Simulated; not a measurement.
# Thermal expansion of InAs

InAs (space group F4̄3m, No. 216), with a = 6.187 Å. Computed with PBE phonons from the program in the quasi-harmonic approximation.

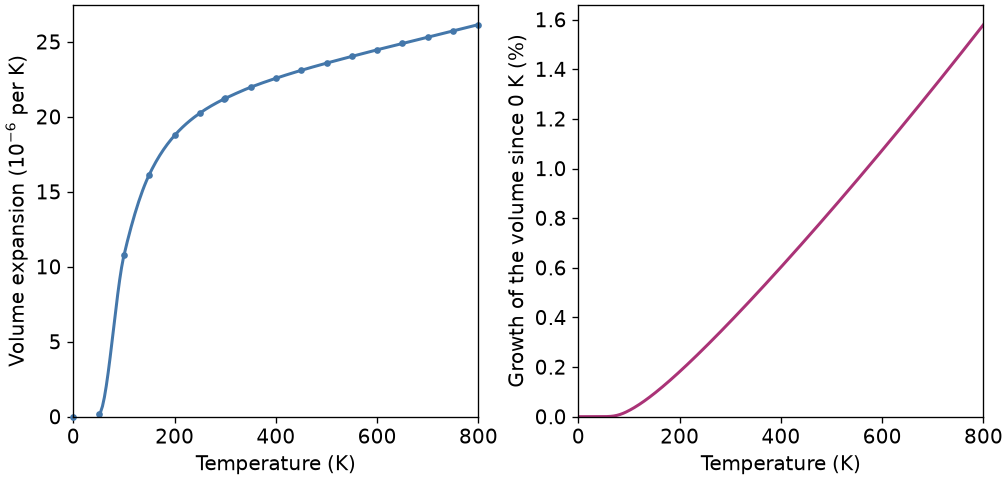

At 300 K the volume grows by 21.2 × 10⁻⁶ per kelvin, which is 7.1 × 10⁻⁶ for a length. From 0 to 800 K the volume grows by 1.58 % in all. These are quasi-harmonic values: phonons at several volumes, no other anharmonic effects.

Run time: 33 min on 8 threads of Arm Neoverse V1, shared host (DFPT phonons and thermal expansion, PBE, InAs, 2 atoms, k-mesh 12×12×12, cutoff 487.2 eV, q-mesh 4×4×4).
